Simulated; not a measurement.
# Structure of La₂I₅

La₂I₅ in the monoclinic space group P2₁/m; a = 8.997 Å, b = 4.453 Å, c = 14.847 Å and β = 91.6°. Cell and atoms were relaxed with r²SCAN.

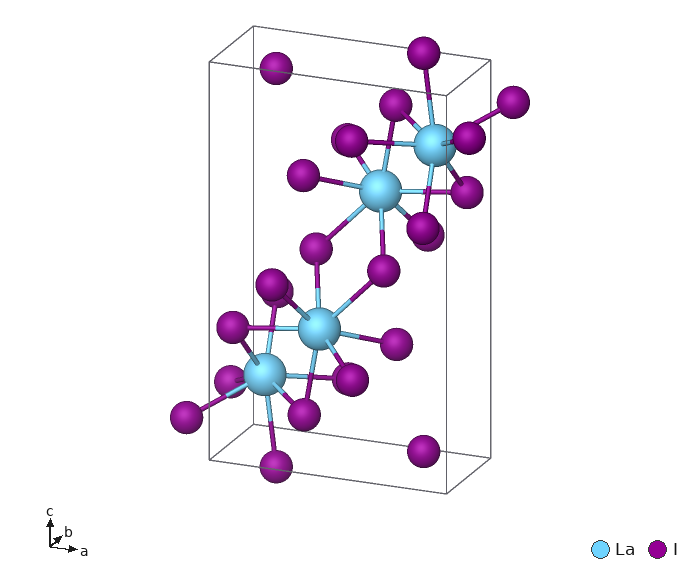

Thin lines mark the conventional cell. Atoms beyond the cell are drawn where they complete the neighbours of those inside.

Each La has seven I neighbours, 3.22–3.45 Å away. The bonds drawn link the atoms into layers; none run from one layer to the next.

With 2 formula units in a cell of 594.6 Å³ the density is 5.10 g/cm³. The structure is taken as given: this run doesn't tell whether it is the form that the compound takes at room conditions.

The run (cell relaxation, r2SCAN, spin-polarised, La2I5, 14 atoms, k-mesh 5×9×3, cutoff 500 eV) took 12 min on 4 threads of AMD EPYC 9R45 (Zen 5), shared host.
